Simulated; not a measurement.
## Run report: CdTe, geometry relaxation (part 1 of 3)

The run: geometry relaxation of CdTe (P1, 32 atoms in the cell). Method and program: DFT PBE, scalar-relativistic, plane waves, PAW, no spin polarisation.

The structure derives from a Materials Project entry. It belongs to a series of runs on one base structure; here: the perfect supercell shaken and relaxed.

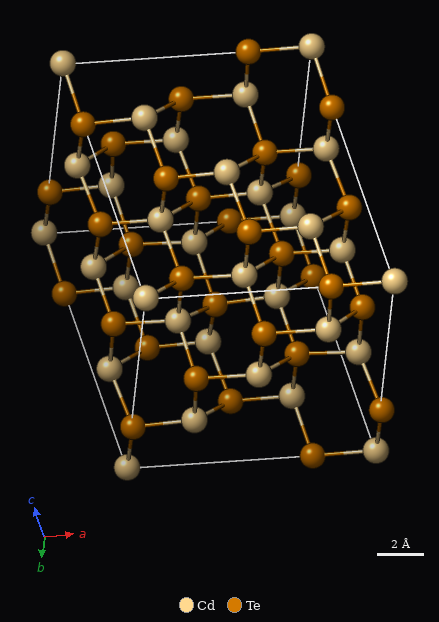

Fig. 1: The structure as given in the input (ball-and-stick view of the cell of the calculation, seen at an oblique angle). Near neighbours in the crystal (not all of them lie inside the picture): Cd has 4 Te at 2.73 to 3.01 Å; Te has 4 Cd at 2.73 to 3.01 Å.

**Input file**
```yaml
crystal:
  lattice:
    - [6.620040484, 6.620040484, -6.620040484]
    - [-6.620040484, -6.620040484, -6.620040484]
    - [-6.620040484, 6.620040484, 6.620040484]
  atoms:
    - { symbol: Cd, position: [0.2587623353, 0.7573800709, 0.0126105587] }
    - { symbol: Cd, position: [0.4928858302, 0.4915921862, -0.002430102] }
    - { symbol: Cd, position: [0.7543094911, 0.2507517569, -0.0020830701] }
    - { symbol: Cd, position: [0.752954478, 0.750412346, 0.5000261064] }
    - { symbol: Cd, position: [-0.0054468209, 0.7494565658, 0.2438979744] }
    - { symbol: Cd, position: [0.2523372995, 0.4986905428, 0.2500390369] }
    - { symbol: Cd, position: [0.5000482233, 0.2515046936, 0.2478993857] }
    - { symbol: Cd, position: [0.7512718103, 0.003531445, 0.2576884719] }
    - { symbol: Cd, position: [0.0033629223, -0.0017484312, 0.0028255946] }
    - { symbol: Cd, position: [0.5033530771, 0.7503960473, 0.7482356216] }
    - { symbol: Cd, position: [0.7504877996, 0.4959655185, 0.7577029996] }
    - { symbol: Cd, position: [-0.0049316847, 0.4963047656, 0.4955088039] }
    - { symbol: Cd, position: [0.247144696, 0.2492850911, 0.5007428449] }
    - { symbol: Cd, position: [0.4958782158, -0.0020104465, 0.5033835903] }
    - { symbol: Cd, position: [-0.004868231, 0.2471784987, 0.7480028604] }
    - { symbol: Cd, position: [0.2469860822, -0.0051023728, 0.7506558717] }
    - { symbol: Te, position: [0.2429971951, 0.4952298013, 0.0006878783] }
    - { symbol: Te, position: [0.4974816269, 0.2545284172, -4.19e-07] }
    - { symbol: Te, position: [0.7492648265, 0.0028543138, 0.0022638268] }
    - { symbol: Te, position: [0.7539316155, 0.5017820174, 0.5013751737] }
    - { symbol: Te, position: [-0.006186186, 0.4942555228, 0.2508130449] }
    - { symbol: Te, position: [0.2481669469, 0.246392362, 0.2477391206] }
    - { symbol: Te, position: [0.5003711643, -0.0052724629, 0.2466964422] }
    - { symbol: Te, position: [0.7498187979, 0.7443392635, 0.2497723569] }
    - { symbol: Te, position: [0.0063847511, 0.7517822844, -0.0026735339] }
    - { symbol: Te, position: [0.5022772345, 0.496344397, 0.7506184738] }
    - { symbol: Te, position: [0.7504406772, 0.2496818603, 0.7502887255] }
    - { symbol: Te, position: [0.0075560901, 0.2581574563, 0.504075454] }
    - { symbol: Te, position: [0.24865184, -0.0026424282, 0.4941403421] }
    - { symbol: Te, position: [0.5000634812, 0.7557032698, 0.4865197674] }
    - { symbol: Te, position: [-0.0004498179, 0.0027329012, 0.7462524183] }
    - { symbol: Te, position: [0.2530457348, 0.7523638638, 0.7570521772] }
basis:
  ecutwfc: 420
  xc_grid: 2
kpoints:
  mp_grid: { grid: [2, 2, 2], shift: [0.5, 0.5, 0.5] }
hamiltonian:
  xc: pbe
scf:
  occupations: { method: gaussian, width: 0.02 }
output:
  forces: true
  stress: false
  eigenvalues: true
relax:
  adjacent_minimum: "off"
  f_tol: 0.03
  max_steps: 25
```

Machine: 8 threads of Arm Neoverse V2, 24 GiB of memory available, shared host.

Launched with:
```bash
dft run input.yaml --threads 8 --pin off --max-ram 16384MiB --backend cpu --events-out ev --progress --plain --runs-dir out
```

**Log**
```
Engine: dft, aarch64-unknown-linux-gnu
Pseudopotentials: kind: paw
Pseudopotential: Cd, paw, valence charge 20, recommended cutoff 420 eV (normal), Cd.paw
Pseudopotential: Te, paw, valence charge 16, recommended cutoff 420 eV (normal), Te.paw
Functional definition: PBE
  parameter kappa = 0.804
  parameter beta = 0.06672455060314922
  exchange = pbe_x(kappa = kappa, mu = beta*pi^2/3)
  correlation = pbe_c(beta = beta)
Crystal: 32 atoms, lattice volume = 1160.491 Å³
Basis set: ecut = 420 eV, 22663 PW (Γ), exchange–correlation on 160×160×160 points (8 copies of the dense FFT grid, shifted against one another)
Bands: 346, of which v1, the nominal top of the filled ones, is band 288 counted from 1 (287 counted from 0)
Symmetry: 1 space group operations
Space group: P1 (ITA 1), of the structure as read, at distance tolerance 1.1e-4 Å
k-points: 4 of 8 (time reversal used)
Non-local potential: Cd, projectors of the file, l = 0: 3, l = 1: 2, l = 2: 2, l = 3: 1
Non-local potential: Te, projectors of the file, l = 0: 2, l = 1: 2, l = 2: 2, l = 3: 2
PAW form: soft (Blöchl's): semilocal exchange-correlation on the pseudo side does not see the compensation charge
PAW one-centre angular grid: Cd, 590 points (default); XC on 64 Gauss nodes
PAW one-centre angular grid: Te, 590 points (default); XC on 64 Gauss nodes
Initial density: superposition of atomic densities (neutral atoms: chi_scale 0, normalization atom), corrected by the library's trained network
Initial wavefunctions: pseudopotential atomic-orbital guess
Functional: x = pbe(κ = 0.804, μ = 0.2195149727645171), c = pbe(β = 0.06672455060314922)
SCF iter   1: F=—  HF=-243765.044309 eV  |F-HF|=—  |Δ(HF+E_count)|=         —  Δρ=1.50e-3  dr2=6.84e-2  ethr=1.77e-3  ⟨swp⟩=6.0  Hψ=4927  notcnv=0  defer=96
preconditioner: auto → Resta (q_TF=auto, 2.428 Å⁻¹)  ε∞=3.9  [insulator: Δε(μ)=2.108 eV  Ē_g=10.920 eV  σ=0.020 eV  W_gap=1.00  n_scr=320 (ndim 8)  ℏωp=18.5 eV  f_vac=0.207  D(μ)=0.00/eV (n_scr^D=0)  ε∞_Penn≈3.9]
SCF iter   2: F=—  HF=-243765.036126 eV  |F-HF|=—  |Δ(HF+E_count)|=   8.18e-3  Δρ=7.64e-4  dr2=1.53e-2  ethr=1.19e-5  ⟨swp⟩=2.0  Hψ=2187  notcnv=0  defer=213
SCF iter   3: F=—  HF=-243765.035638 eV  |F-HF|=—  |Δ(HF+E_count)|=   4.88e-4  Δρ=2.92e-4  dr2=1.07e-3  ethr=2.65e-6  ⟨swp⟩=2.0  Hψ=1766  notcnv=0  defer=213
SCF iter   4: F=—  HF=-243765.036012 eV  |F-HF|=—  |Δ(HF+E_count)|=   3.73e-4  Δρ=9.97e-5  dr2=2.34e-4  ethr=1.86e-7  ⟨swp⟩=2.0  Hψ=2259  notcnv=0  defer=213
SCF iter   5: F=—  HF=-243765.036403 eV  |F-HF|=—  |Δ(HF+E_count)|=   3.91e-4  Δρ=2.91e-5  dr2=1.84e-5  ethr=4.07e-8  ⟨swp⟩=2.0  Hψ=1747  notcnv=0  defer=213
SCF iter   6: F=-243765.036453 eV  HF=-243765.036450 eV  |F-HF|=2.50e-6  |Δ(HF+E_count)|=   4.74e-5  Δρ=1.00e-5  dr2=1.22e-6  ethr=3.19e-9  ⟨swp⟩=12.8  Hψ=7040  notcnv=0
SCF 1 converged in 6 iterations: F = -243765.036453 eV  dr2 = 1.22e-6
  greatest PAW one-centre occupation: 1.000 electrons in one spin orbital (limit 2), on the Cd atom at site 0 (counted from 0), in its partial waves of l = 0
relax step   1: F+E_penalty+E_count = -243765.03645287 eV  Δ(F+E_penalty+E_count) = +0.000e0 eV  max|allowed force component| = 7.452e-1 eV/Å  Δτ_max = 0.0000 Å  (6 SCF iters, dr2 threshold 2.25e-5 eV, accepted)
Initial density: handed on by an earlier stage of this run
Initial wavefunctions: those handed on with the density
iter 1 solved again at ethr=2.33e-5 eV; its pass at ethr=3.10e-3 eV (dr2=1.34e-1 eV) is discarded
SCF iter   1: F=—  HF=-243765.451651 eV  |F-HF|=—  |Δ(HF+E_count)|=         —  Δρ=3.65e-3  dr2=1.43e-1  ethr=2.33e-5  ⟨swp⟩=2.0  Hψ=4460  notcnv=0  defer=213
preconditioner: auto → Resta (q_TF=auto, 2.428 Å⁻¹)  ε∞=3.9  [insulator: Δε(μ)=2.161 eV  Ē_g=10.911 eV  σ=0.020 eV  W_gap=1.00  n_scr=320 (ndim 8)  ℏωp=18.5 eV  f_vac=0.205  D(μ)=0.00/eV (n_scr^D=0)  ε∞_Penn≈3.9]
SCF iter   2: F=—  HF=-243765.416577 eV  |F-HF|=—  |Δ(HF+E_count)|=   3.51e-2  Δρ=1.74e-3  dr2=2.91e-2  ethr=2.33e-5  ⟨swp⟩=2.0  Hψ=2062  notcnv=0  defer=213
SCF iter   3: F=—  HF=-243765.412850 eV  |F-HF|=—  |Δ(HF+E_count)|=   3.73e-3  Δρ=4.17e-4  dr2=2.08e-3  ethr=5.05e-6  ⟨swp⟩=2.0  Hψ=2066  notcnv=0  defer=213
SCF iter   4: F=—  HF=-243765.413181 eV  |F-HF|=—  |Δ(HF+E_count)|=   3.31e-4  Δρ=1.30e-4  dr2=2.26e-4  ethr=3.62e-7  ⟨swp⟩=2.0  Hψ=2191  notcnv=0  defer=213
SCF iter   5: F=-243765.413241 eV  HF=-243765.413220 eV  |F-HF|=2.18e-5  |Δ(HF+E_count)|=   3.86e-5  Δρ=4.50e-5  dr2=3.08e-5  ethr=6.03e-9  ⟨swp⟩=11.2  Hψ=7713  notcnv=0
SCF 2 converged in 5 iterations: F = -243765.413241 eV  dr2 = 3.08e-5
  greatest PAW one-centre occupation: 1.000 electrons in one spin orbital (limit 2), on the Cd atom at site 10 (counted from 0), in its partial waves of l = 0
relax step   2: F+E_penalty+E_count = -243765.41324127 eV  Δ(F+E_penalty+E_count) = -3.768e-1 eV  max|allowed force component| = 2.060e-1 eV/Å  Δτ_max = 0.1947 Å  (5 SCF iters, dr2 threshold 3.47e-5 eV, accepted)
SCF iter   1: F=—  HF=-243765.460019 eV  |F-HF|=—  |Δ(HF+E_count)|=         —  Δρ=1.68e-3  dr2=2.29e-2  ethr=5.17e-5  ⟨swp⟩=6.0  Hψ=2900  notcnv=0  defer=213
preconditioner: auto → Resta (q_TF=auto, 2.428 Å⁻¹)  ε∞=3.9  [insulator: Δε(μ)=2.169 eV  Ē_g=10.906 eV  σ=0.020 eV  W_gap=1.00  n_scr=320 (ndim 8)  ℏωp=18.5 eV  f_vac=0.205  D(μ)=0.00/eV (n_scr^D=0)  ε∞_Penn≈3.9]
SCF iter   2: F=—  HF=-243765.455424 eV  |F-HF|=—  |Δ(HF+E_count)|=   4.59e-3  Δρ=8.17e-4  dr2=4.21e-3  ethr=3.97e-6  ⟨swp⟩=2.0  Hψ=2480  notcnv=0  defer=213
SCF iter   3: F=—  HF=-243765.455388 eV  |F-HF|=—  |Δ(HF+E_count)|=   3.63e-5  Δρ=1.99e-4  dr2=3.47e-4  ethr=7.30e-7  ⟨swp⟩=2.0  Hψ=2059  notcnv=0  defer=213
SCF iter   4: F=—  HF=-243765.455794 eV  |F-HF|=—  |Δ(HF+E_count)|=   4.06e-4  Δρ=4.18e-5  dr2=1.93e-5  ethr=6.03e-8  ⟨swp⟩=2.0  Hψ=1819  notcnv=0  defer=213
SCF iter   5: F=-243765.455802 eV  HF=-243765.455800 eV  |F-HF|=2.17e-6  |Δ(HF+E_count)|=   5.97e-6  Δρ=1.48e-5  dr2=2.58e-6  ethr=4.60e-10  ⟨swp⟩=11.8  Hψ=6253  notcnv=0
SCF 3 converged in 5 iterations: F = -243765.455802 eV  dr2 = 2.58e-6
relax step   3: F+E_penalty+E_count = -243765.45580212 eV  Δ(F+E_penalty+E_count) = -4.256e-2 eV  max|allowed force component| = 5.505e-3 eV/Å  Δτ_max = 0.0759 Å  (5 SCF iters, dr2 threshold 2.65e-6 eV, accepted)
iter 1 solved again at ethr=4.47e-10 eV; its pass at ethr=3.10e-3 eV (dr2=2.58e-6 eV) is discarded
SCF iter   1: F=—  HF=-243765.455793 eV  |F-HF|=—  |Δ(HF+E_count)|=         —  Δρ=1.48e-5  dr2=2.58e-6  ethr=4.47e-10  ⟨swp⟩=1.0  Hψ=3216  notcnv=0
preconditioner: auto → Resta (q_TF=auto, 2.428 Å⁻¹)  ε∞=3.9  [insulator: Δε(μ)=2.169 eV  Ē_g=10.903 eV  σ=0.020 eV  W_gap=1.00  n_scr=320 (ndim 8)  ℏωp=18.5 eV  f_vac=0.205  D(μ)=0.00/eV (n_scr^D=0)  ε∞_Penn≈3.9]
SCF iter   2: F=—  HF=-243765.455801 eV  |F-HF|=—  |Δ(HF+E_count)|=   8.57e-6  Δρ=7.90e-6  dr2=9.97e-7  ethr=4.47e-10  ⟨swp⟩=3.0  Hψ=2231  notcnv=0
SCF iter   3: F=—  HF=-243765.455803 eV  |F-HF|=—  |Δ(HF+E_count)|=   1.44e-6  Δρ=3.61e-6  dr2=2.19e-7  ethr=1.73e-10  ⟨swp⟩=2.0  Hψ=1747  notcnv=0
SCF iter   4: F=-243765.455803 eV  HF=-243765.455803 eV  |F-HF|=1.28e-8  |Δ(HF+E_count)|=   3.03e-7  Δρ=7.00e-7  dr2=6.63e-9  ethr=1.74e-11  ⟨swp⟩=5.0  Hψ=4914  notcnv=0
SCF 4 converged in 4 iterations: F = -243765.455803 eV  dr2 = 6.63e-9
  greatest PAW one-centre occupation: 1.000 electrons in one spin orbital (limit 2), on the Cd atom at site 4 (counted from 0), in its partial waves of l = 0
relax step   4: F+E_penalty+E_count = -243765.45580305 eV  Δ(F+E_penalty+E_count) = -9.333e-7 eV  max|allowed force component| = 5.592e-3 eV/Å  Δτ_max = 0.0000 Å  (4 SCF iters, accepted)
```

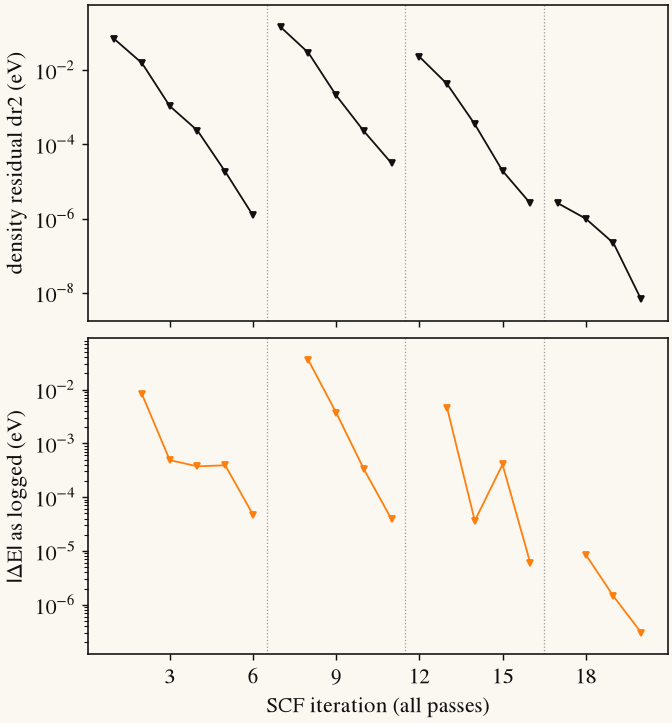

Fig. 2: Convergence of the self-consistent field: density residual dr2 and size of the energy change against the SCF iteration. The dotted lines part the SCF passes of the relaxation: geometry steps, rejected trials and re-solves on a re-selected basis. The passes take 6, 5, 5 and 4 iterations.

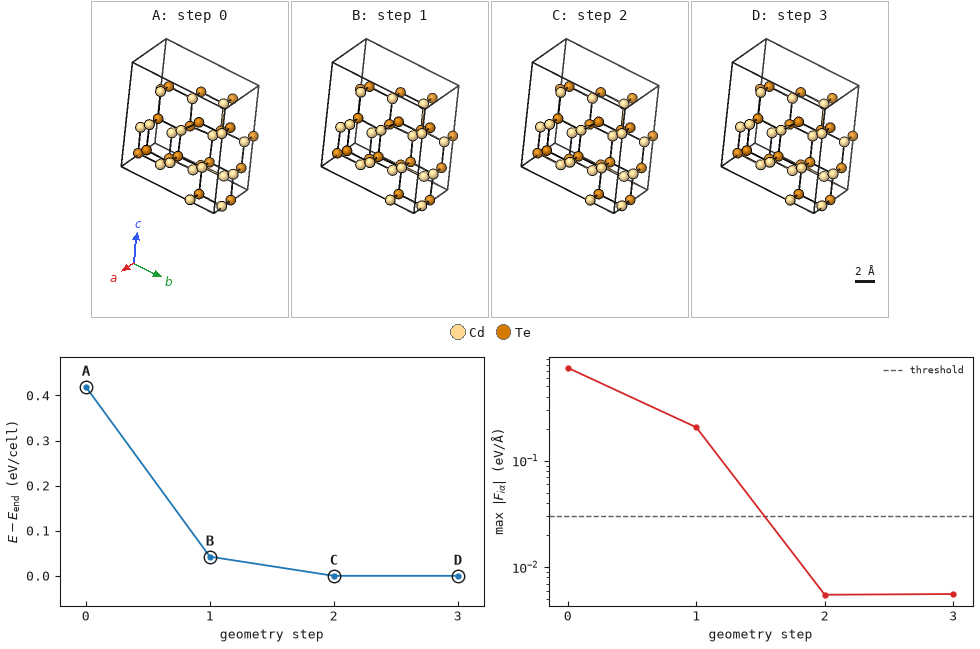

Fig. 3: Frames of the relaxation (ball-and-stick view of the cell of the calculation (origin shifted), seen slightly off an axis) above the curves, on which the letters mark them (the first geometry is step 0 here and step 1 in the log).

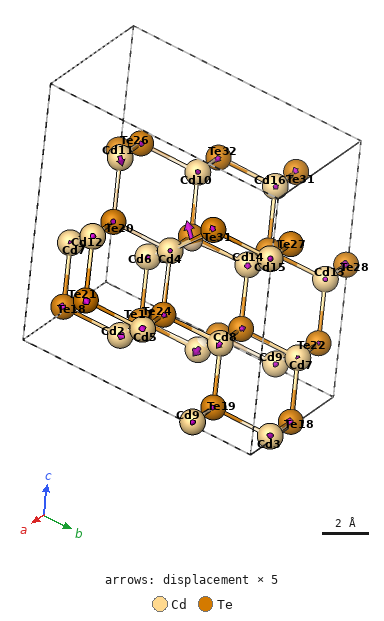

Fig. 4: Start (faint) and end (solid) with the displacements as pink arrows, magnified 5 times (ball-and-stick view of the cell of the calculation (origin shifted), seen slightly off an axis). The largest move is that of Te30, 0.19 Å. By element the largest moves are Te 0.19 Å, Cd 0.11 Å. The cell stays as it was. Among the contacts that change: Cd10–Te30 3.010 → 2.865 Å, Cd1–Te23 2.726 → 2.865 Å, Cd14–Te30 2.738 → 2.867 Å, Cd2–Te18 2.745 → 2.867 Å. Among the angles that change: Te23–Cd14–Te30 104.0° → 109.4°, Cd4–Te30–Cd14 114.7° → 109.7°, Cd5–Te25–Cd11 104.4° → 109.2°. The space group stays P1 (No. 1). Over 3 geometry steps the energy falls by 0.419 eV per cell of the calculation. The largest force component goes from 0.75 to 0.0056 eV/Å. (Atoms are counted from 1 in the order of the input.)

Timing: the PBE relaxation behind this (32 atoms in its input) took 2.4 min (wall time) on 8 threads of Arm Neoverse V2. The machine was shared, so the time is rough. The program was a development build.
